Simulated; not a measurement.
# Quasiparticle gap of Zr3N4 (I-43d)

Aim: the quasiparticle gap of Zr3N4 (I-43d), starting from HSE06.

Calculated with the unnamed code; HSE06, then G0W0 on it, plane waves, PAW.

**1. Starting point**

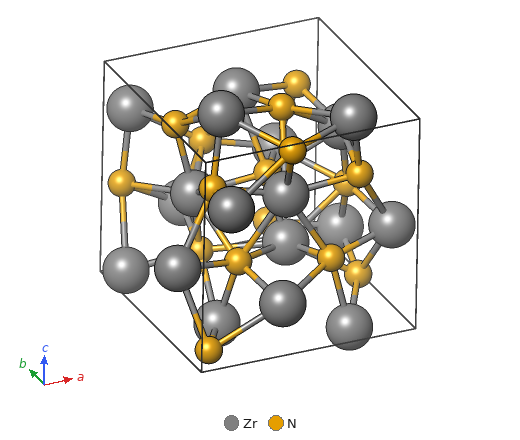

The starting structure, seen slightly off an axis (zirconium grey, nitrogen orange). This picture shows the conventional cell, with its axes. Some periodic images of atoms are drawn too.

As a file:

```cif
data_structure
_symmetry_space_group_name_H-M 'P 1'
_symmetry_Int_Tables_number 1
_cell_length_a 5.8370
_cell_length_b 5.8370
_cell_length_c 5.8370
_cell_angle_alpha 109.471
_cell_angle_beta 109.471
_cell_angle_gamma 109.471
_cell_volume 153.09
loop_
_atom_site_label
_atom_site_type_symbol
_atom_site_fract_x
_atom_site_fract_y
_atom_site_fract_z
_atom_site_occupancy
Zr1 Zr 0.25000 0.62500 0.37500 1
Zr2 Zr 0.37500 0.25000 0.62500 1
Zr3 Zr 0.75000 0.87500 0.12500 1
Zr4 Zr 0.12500 0.75000 0.87500 1
Zr5 Zr 0.62500 0.37500 0.25000 1
Zr6 Zr 0.87500 0.12500 0.75000 1
N7 N 0.12600 0.12600 0.12600 1
N8 N 0.87400 0.50000 0.00000 1
N9 N 0.50000 0.00000 0.37400 1
N10 N 0.00000 0.87400 0.50000 1
N11 N 0.37400 0.50000 0.00000 1
N12 N 0.62600 0.62600 0.62600 1
N13 N 0.00000 0.37400 0.50000 1
N14 N 0.50000 0.00000 0.87400 1
```

The cell and positions come from the Crystallography Open Database and are kept as given unless a step says otherwise.

The logs state that the PAW files were generated under PBE.

**2. The starting point: HSE06**

HSE06 mixes in a quarter of exact exchange at short range.

This step: DFT, HSE06, plane waves, PAW; PAW set soft_1.

input.yaml reads:

```yaml
crystal:
  lattice:
    - [-3.37, 3.37, 3.37]
    - [3.37, -3.37, 3.37]
    - [3.37, 3.37, -3.37]
  atoms:
    - { symbol: Zr, position: [0.25, 0.625, 0.375] }
    - { symbol: Zr, position: [0.375, 0.25, 0.625] }
    - { symbol: Zr, position: [0.75, 0.875, 0.125] }
    - { symbol: Zr, position: [0.125, 0.75, 0.875] }
    - { symbol: Zr, position: [0.625, 0.375, 0.25] }
    - { symbol: Zr, position: [0.875, 0.125, 0.75] }
    - { symbol: "N", position: [0.126, 0.126, 0.126] }
    - { symbol: "N", position: [0.874, 0.5, 0.0] }
    - { symbol: "N", position: [0.5, 0.0, 0.374] }
    - { symbol: "N", position: [0.0, 0.874, 0.5] }
    - { symbol: "N", position: [0.374, 0.5, 0.0] }
    - { symbol: "N", position: [0.626, 0.626, 0.626] }
    - { symbol: "N", position: [0.0, 0.374, 0.5] }
    - { symbol: "N", position: [0.5, 0.0, 0.874] }
kpoints:
  mp_grid: { grid: [4, 4, 4] }
  band_path:
    path:
      - [0.0, 0.0, 0.0]
      - [0.5, -0.5, 0.5]
      - [0.0, 0.0, 0.5]
      - [0.25, 0.25, 0.25]
    npoints: 1
hamiltonian:
  xc: hse06
  pseudopotentials: { kind: paw, paw: { folder: soft_1 } }
scf:
  occupations: { method: fixed }
  n_extra_bands: 8
output:
  eigenvalues: true
```

On the command line:

```console
$ dft run input.yaml --threads 2 --pin off --max-ram 73728MiB --backend cuda --events-out ev --progress --plain --runs-dir out --devices 1 --max-vram 13GiB
```

Numbers of over 12 decimals in the logs are rounded to 6 here.

Log:

```text
scf.n_extra_bands = 8 over 56 filled bands (N_el = 112.0): the run solves 64 bands
GPUs: using 1 of 1 available (devices: 1).
Engine: dft, x86_64-unknown-linux-gnu
Pseudopotentials: kind: paw
Pseudopotential: Zr, paw, valence charge 12, recommended cutoff 420 eV (normal), soft_1/Zr.paw
Pseudopotential: N, paw, valence charge 5, recommended cutoff 420 eV (normal), soft_1/N.paw
Functional definition: HSE06
  parameter a = 0.25
  parameter omega = 0.11/bohr
  exchange = pbe_x - a*pbe_x_sr(omega) + a*exact_x_sr(omega)
  correlation = pbe_c
davidson cushion auto → on  (no smearing: the cushion is to keep the highest requested band from converging to the state above it; pin scf.eigensolver.cushion to override)
device memory: the entry about to start is reckoned to put 2.3 GiB on a device that reports 48.1 GiB free (of which the cap on the GPU budget leaves the run 13.0 GiB)
GPU FFT provider: cuFFT
GPU libraries: cuBLAS 13.8.2, cuFFT 12.4.0, cuSOLVER 12.3.4
Crystal: 14 atoms, lattice volume = 153.091 Å³
Basis set: ecut = 420 eV, 3043 PW (Γ)
Bands: 64, of which v1, the nominal top of the filled ones, is band 56 counted from 1 (55 counted from 0)
Symmetry: 24 space group operations
Space group: I-43d (ITA 220), of the structure as read, at distance tolerance 5.3e-5 Å
k-points: 8 of 64 (time reversal used)
Non-local potential: Zr, projectors of the file, l = 0: 3, l = 1: 2, l = 2: 2, l = 3: 1
Non-local potential: N, projectors of the file, l = 0: 2, l = 1: 2, l = 2: 1
PAW form: soft (Blöchl's): semilocal exchange-correlation on the pseudo side does not see the compensation charge
PAW frozen core: Zr, regenerated for the run's functional, and the local potential with it (the file was generated under x = pbe(κ = 0.804, μ = 0.219515), c = pbe(β = 0.066725))
PAW frozen core: N, regenerated for the run's functional, and the local potential with it (the file was generated under x = pbe(κ = 0.804, μ = 0.219515), c = pbe(β = 0.066725))
PAW one-centre angular grid: Zr, 590 points (default); XC on 64 Gauss nodes
PAW one-centre angular grid: N, 110 points (default); XC on 64 Gauss nodes
Initial density: superposition of atomic densities (chi_scale 0.1, normalization cell, long waves kept (reshape's long-wave potential 0.00 eV rms))
Initial wavefunctions: pseudopotential atomic-orbital guess
GPU buffer pool allocated for 64000 grid points (all kernels)
GPU transforms: local potential and band sums: pruned to the plane-wave sphere, on 40×40×40
Functional: x = pbe(κ = 0.804, μ = 0.219515), c = pbe(β = 0.066725), warm-up for x = pbe(κ = 0.804, μ = 0.219515) + 0.25 (exact − pbe) at short range (hse, ω = 0.207870 Å⁻¹), c = pbe(β = 0.066725); HSE06 as pw.x's `hse` composes it (authors' and Libxc's form: `xc: wpbeh`)
SCF iter   1: F=—  HF=-28197.831337 eV  |F-HF|=—  |Δ(HF+E_count)|=         —  Δρ=7.57e-2  dr2=1.07e1  ethr=1.00e-1  ⟨swp⟩=3.0  Hψ=1564  notcnv=0
preconditioner: auto → none  [insulator: Δε(μ)=1.599 eV  Ē_g=16.202 eV  n_scr=42 (ndim 8)  ℏωp=30.0 eV  f_vac=0.000]
SCF iter   2: F=—  HF=-28197.754733 eV  |F-HF|=—  |Δ(HF+E_count)|=   7.66e-2  Δρ=8.00e-2  dr2=9.41e0  ethr=9.52e-3  ⟨swp⟩=4.1  Hψ=1543  notcnv=0
iter 3 solved again at ethr=3.24e-4 eV; its pass at ethr=8.41e-3 eV (dr2=3.63e-1 eV) is discarded
SCF iter   3: F=—  HF=-28195.878152 eV  |F-HF|=—  |Δ(HF+E_count)|=    1.88e0  Δρ=2.02e-2  dr2=3.49e-1  ethr=3.24e-4  ⟨swp⟩=2.9  Hψ=2535  notcnv=0
SCF iter   4: F=—  HF=-28195.919420 eV  |F-HF|=—  |Δ(HF+E_count)|=   4.13e-2  Δρ=2.45e-3  dr2=3.81e-3  ethr=3.11e-4  ⟨swp⟩=2.0  Hψ=1128  notcnv=0
SCF iter   5: F=—  HF=-28195.923001 eV  |F-HF|=—  |Δ(HF+E_count)|=   3.58e-3  Δρ=9.42e-4  dr2=1.37e-3  ethr=3.40e-6  ⟨swp⟩=4.1  Hψ=1625  notcnv=0
SCF iter   6: F=—  HF=-28195.922842 eV  |F-HF|=—  |Δ(HF+E_count)|=   1.59e-4  Δρ=4.50e-4  dr2=3.75e-4  ethr=1.22e-6  ⟨swp⟩=3.4  Hψ=1430  notcnv=0
SCF iter   7: F=—  HF=-28195.922770 eV  |F-HF|=—  |Δ(HF+E_count)|=   7.21e-5  Δρ=1.95e-4  dr2=6.96e-5  ethr=3.34e-7  ⟨swp⟩=2.0  Hψ=1128  notcnv=0
SCF iter   8: F=-28195.922759 eV  HF=-28195.922760 eV  |F-HF|=5.09e-7  |Δ(HF+E_count)|=   1.02e-5  Δρ=2.16e-5  dr2=6.86e-7  ethr=6.21e-8  ⟨swp⟩=3.9  Hψ=1381  notcnv=0
SCF 1 stopped early in 8 iterations: F = -28195.922759 eV  dr2 = 6.86e-7
  greatest PAW one-centre occupation: 0.997 electrons in one spin orbital (limit 2), on the Zr atom at site 5 (counted from 0), in its partial waves of l = 0
device memory: the entry about to start is reckoned to put 2.9 GiB on a device that reports 48.0 GiB free (of which the cap on the GPU budget leaves the run 13.0 GiB)
GPU FFT provider: cuFFT
GPU libraries: cuBLAS 13.8.2, cuFFT 12.4.0, cuSOLVER 12.3.4
Initial density: handed on by an earlier stage of this run
Initial wavefunctions: those handed on with the density
GPU buffer pool allocated for 64000 grid points (all kernels)
GPU transforms: local potential and band sums: pruned to the plane-wave sphere, on 40×40×40
Functional: x = pbe(κ = 0.804, μ = 0.219515) + 0.25 (exact − pbe) at short range (hse, ω = 0.207870 Å⁻¹), c = pbe(β = 0.066725); HSE06 as pw.x's `hse` composes it (authors' and Libxc's form: `xc: wpbeh`)
Exchange kernel: α = 0.2500, screened, ω = 0.2079 Å⁻¹, Wigner–Seitz truncation, v(0) = 1046.6098 eV·Å³, q-mesh 4×4×4, nearest image of the exchange supercell L = 23.35 Å, pair-density grid 24×24×24, without the augmentation charges, whose exchange is taken in its separable form by FFT convolution over the k-point mesh (sized by the pseudopotential files, 32×32×32 at the most), smooth part of the exact exchange by density-matrix convolution in up to 3.36 GiB of GPU memory as planned if the GPU has room (build and FFT work areas not counted)
Frozen-core exchange: fock
SCF iter   1: F=—  HF=-28209.959912 eV  |F-HF|=—  |Δ(HF+E_count)|=         —  Δρ=1.28e-2  dr2=4.16e-1  ethr=6.12e-9  ⟨swp⟩=9.9  Hψ=3593  notcnv=0
preconditioner: auto → none  [insulator: Δε(μ)=1.742 eV  Ē_g=18.131 eV  n_scr=42 (ndim 8)  ℏωp=30.0 eV  f_vac=0.000]
SCF iter   2: F=—  HF=-28209.826291 eV  |F-HF|=—  |Δ(HF+E_count)|=   1.34e-1  Δρ=3.09e-3  dr2=2.47e-2  ethr=6.12e-9  ⟨swp⟩=7.2  Hψ=3152  notcnv=0
SCF iter   3: F=—  HF=-28209.893882 eV  |F-HF|=—  |Δ(HF+E_count)|=   6.76e-2  Δρ=2.16e-3  dr2=1.02e-2  ethr=6.12e-9  ⟨swp⟩=7.4  Hψ=2991  notcnv=0
SCF iter   4: F=—  HF=-28209.890801 eV  |F-HF|=—  |Δ(HF+E_count)|=   3.08e-3  Δρ=2.89e-4  dr2=1.60e-4  ethr=6.12e-9  ⟨swp⟩=5.5  Hψ=2462  notcnv=0
SCF iter   5: F=-28209.892250 eV  HF=-28209.892265 eV  |F-HF|=1.58e-5  |Δ(HF+E_count)|=   1.46e-3  Δρ=1.90e-4  dr2=3.20e-5  ethr=6.12e-9  ⟨swp⟩=5.6  Hψ=2213  notcnv=0
SCF 2 stopped early in 5 iterations: F = -28209.892250 eV  dr2 = 3.20e-5
  greatest PAW one-centre occupation: 0.999 electrons in one spin orbital (limit 2), on the Zr atom at site 5 (counted from 0), in its partial waves of l = 0
hybrid outer 1: dexx = +8.709e-2 eV, tail = 1.53e-4 eV
GPU FFT provider: cuFFT
GPU libraries: cuBLAS 13.8.2, cuFFT 12.4.0, cuSOLVER 12.3.4
GPU buffer pool allocated for 64000 grid points (all kernels)
GPU transforms: local potential and band sums: pruned to the plane-wave sphere, on 40×40×40
Exchange kernel: α = 0.2500, screened, ω = 0.2079 Å⁻¹, Wigner–Seitz truncation, v(0) = 1046.6098 eV·Å³, q-mesh 4×4×4, nearest image of the exchange supercell L = 23.35 Å, pair-density grid 24×24×24, without the augmentation charges, whose exchange is taken in its separable form by FFT convolution over the k-point mesh (sized by the pseudopotential files, 32×32×32 at the most), smooth part of the exact exchange by density-matrix convolution in up to 3.36 GiB of GPU memory as planned if the GPU has room (build and FFT work areas not counted)
Frozen-core exchange: fock
SCF iter   1: F=—  HF=-28209.891357 eV  |F-HF|=—  |Δ(HF+E_count)|=         —  Δρ=3.05e-5  dr2=7.70e-7  ethr=6.83e-7  ⟨swp⟩=3.0  Hψ=1161  notcnv=0
preconditioner: auto → none  [insulator: Δε(μ)=1.571 eV  Ē_g=18.124 eV  n_scr=42 (ndim 8)  ℏωp=30.0 eV  f_vac=0.000]
SCF iter   2: F=—  HF=-28209.891361 eV  |F-HF|=—  |Δ(HF+E_count)|=   3.74e-6  Δρ=2.91e-5  dr2=1.20e-6  ethr=4.59e-10  ⟨swp⟩=5.2  Hψ=1951  notcnv=0
SCF iter   3: F=—  HF=-28209.891361 eV  |F-HF|=—  |Δ(HF+E_count)|=   2.65e-7  Δρ=1.00e-5  dr2=1.09e-7  ethr=4.59e-10  ⟨swp⟩=3.1  Hψ=1440  notcnv=0
SCF iter   4: F=-28209.891361 eV  HF=-28209.891361 eV  |F-HF|=6.77e-9  |Δ(HF+E_count)|=  1.27e-10  Δρ=2.02e-6  dr2=4.14e-8  ethr=5.99e-11  ⟨swp⟩=3.1  Hψ=1437  notcnv=0
SCF 3 converged in 4 iterations: F = -28209.891361 eV  dr2 = 4.14e-8
  greatest PAW one-centre occupation: 0.999 electrons in one spin orbital (limit 2), on the Zr atom at site 3 (counted from 0), in its partial waves of l = 0
hybrid outer 2: dexx = +2.893e-6 eV, tail = 9.67e-8 eV, Δε = 1.73e-3 eV (about 5.65e-5 eV left of the loop's levels)
device memory: the entry about to start is reckoned to put 1.2 GiB on a device that reports 52.8 GiB free (of which the cap on the GPU budget leaves the run 13.0 GiB)
NSCF: frozen V_eff on 4 k-points
hybrid SCF converged: 2 outer / 9 inner (+8 warm-up), last move |dexx| = 2.89e-6 eV, tail = 9.67e-8 eV
Stability not checked: this state was not tested for a lower state beside it, because the functional holds exact exchange (a hybrid, or Hartree-Fock), whose exchange loop this test does not read (fock_operator; see scf.lower_state_search)
Free energy (F): -28209.891361 eV
Frozen-core exchange: fock
Harris-Foulkes:  -28209.891361 eV  (|F-HF|=6.77e-9)
Internal energy: -28209.891361 eV  (E = F + TS)
E sigma→0 (E₀):  -28209.891361 eV
Fermi energy:    15.663450 eV
--- Per-component energies (eV) ---
  E_band       = -295.952168
  E_kinetic    = 2940.432808
  E_local      = -3585.549649  (includes V_loc(G=0)·N_el)
  E_nonlocal   = 702.537921
  E_hartree    = 1141.263256
  E_xc         = -1141.368862
  E_vxc        = -1371.766274  (∫ρ·V_xc dr)
  E_exx        = -298.739870  (= α·E_x^exact, valence–valence)
  E_paw        = -18793.467145  (= ΣΔE_a)
  E_vpaw       = -666.659617  (= ΣTr[D̂ρ^β])
  E_aug_tail   = 0.006281  (compensation charges beyond the density's cutoff)
  E_ewald      = -9172.464309
  E_core_change = -2.541792  (= ΣΔE_core)
  E_smearing   = -0.000000  (= −TS)
  E_closure    = -0.000000  (closes the sum)
  Σ components = -28209.891361   (vs F -28209.891361, Δ=0.00e0)
--- Band table (eV; the first three rows and the last of 8) ---
  k-point 0: bands = [... 52 lower, 14.2621, 15.6634, 15.6634, 15.6634, 17.2344, 17.2344, 18.1113, 18.1113, ... 4 higher]
  k-point 1: bands = [... 52 lower, 14.2481, 14.6754, 15.0972, 15.3480, 17.9829, 18.1153, 18.6827, 18.6953, ... 4 higher]
  k-point 2: bands = [... 52 lower, 14.0007, 14.0007, 14.6929, 14.6929, 18.9329, 18.9329, 18.9881, 18.9881, ... 4 higher]
  k-point 7: bands = [... 52 lower, 15.0342, 15.0342, 15.0342, 15.0342, 20.1736, 20.1736, 20.1736, 20.1736, ... 4 higher]
```

The job ended after 35 s (1 × NVIDIA H100 80GB HBM3 (shared by 6 runs) with 2 threads of AMD EPYC 7R13 (Zen 3), shared host; peak memory 1.6 GiB; 57 s of CPU time).

In the SCF lines HF is the Harris–Foulkes energy and dr2 the Hartree energy of the density residual, in eV; the loop may stop once dr2 is under the threshold and the program's other checks hold. Hψ counts applications of the Hamiltonian.

This step gave:

| Quantity | Value |
| --- | --- |
| gap | 1.571 eV |
| valence top at | Γ |
| conduction bottom at | Γ |
| least direct gap | 1.571 eV |
| exact-exchange fraction | 0.25 |

Over mesh and listed points the gap is 1.571 eV, direct, at k = Γ.

(Part 1 of 2 ends here.)

[Paths, hosts, dates, memory and timing lines, banners, echoed tables and standing remarks are left out of the program output.]

[Logs are printed without paths, hosts, clocks, repeated set-up lines and the standing remarks that a program may print on its own settings, such as how far it seeks lower states.]

[Runs of the session that timed out or met a known fault of the program may be left out.]

[Cells called generated may have been cut or substituted from an entry of the Crystallography Open Database or the Materials Project.]

[Hosts, paths, dates, database ids (printed as entryN), source tags and the programs' standing remarks are cut or masked in the printed files.]

[Where an RPA ε∞ is given, it is that of the G0W0 mesh and is not shown converged in it. Names of k-points follow the symmetry that the program found, which can be lower than the space group named. Band edges on a path are those of the sampled points; other points can move an edge, and change direct to indirect where valleys lie close.]

[Hybrid gaps are those of their k-mesh and are not shown converged in it.]
